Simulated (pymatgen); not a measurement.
# Cs₂NaGaF₆ seen with X-rays and with neutrons

Cs₂NaGaF₆ (space group Fm3̄m, No. 225); a = 8.836 Å (computed by DFT). The two patterns below are simulations from the same structure, for Mo Kα radiation (0.7107 Å) and neutrons of 1 Å (without magnetic scattering). The axis Q = 4π sin θ/λ doesn’t depend on the wavelength, so lines of the same planes stand at the same place.

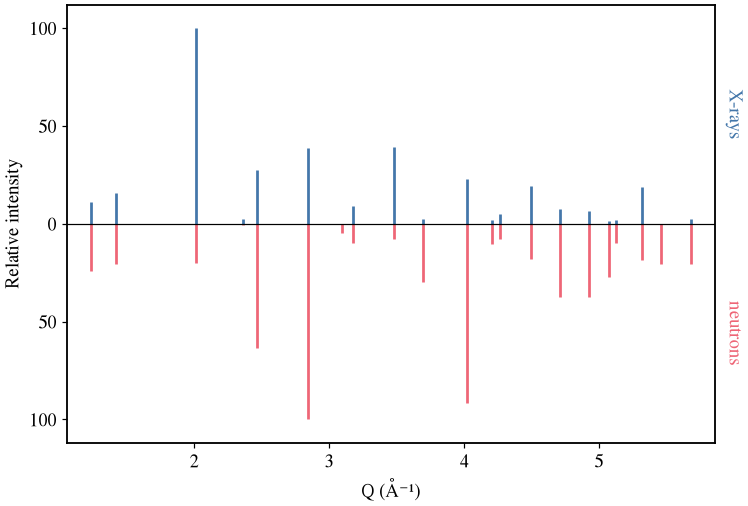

In the range that both cover, (220) (d = 3.124 Å) is the strongest line with X-rays and (400) (d = 2.209 Å) with neutrons. (440) goes from 23 % with X-rays to 92 % with neutrons. (220) goes from 100 % with X-rays to 20 % with neutrons. X-rays scatter from electrons, so Cs with 55 of them outweighs F with 9, and the atoms' scattering falls off towards high Q. Neutrons scatter from nuclei, without such a fall-off, and with scattering lengths that have nothing to do with the number of electrons: 5.4 fm for Cs, 7.3 fm for Ga, 3.6 fm for Na and 5.7 fm for F. The X-ray pattern was computed with B factors of 1.0 to 1.6 Å², the neutron pattern with the atoms at rest. Both patterns are scaled to their strongest line in the range shown; lines under about 1 % are missing. The structure is taken as given: this run doesn't tell whether it is the form that the compound takes at room conditions.

What the underlying runs cost (pymatgen, Cs2NaGaF6), all on 1 thread of Arm Neoverse N1, shared host:

| run | wall time |
| --- | --- |
| X-ray powder pattern | 3.2 s |
| neutron powder pattern | 5.8 s |
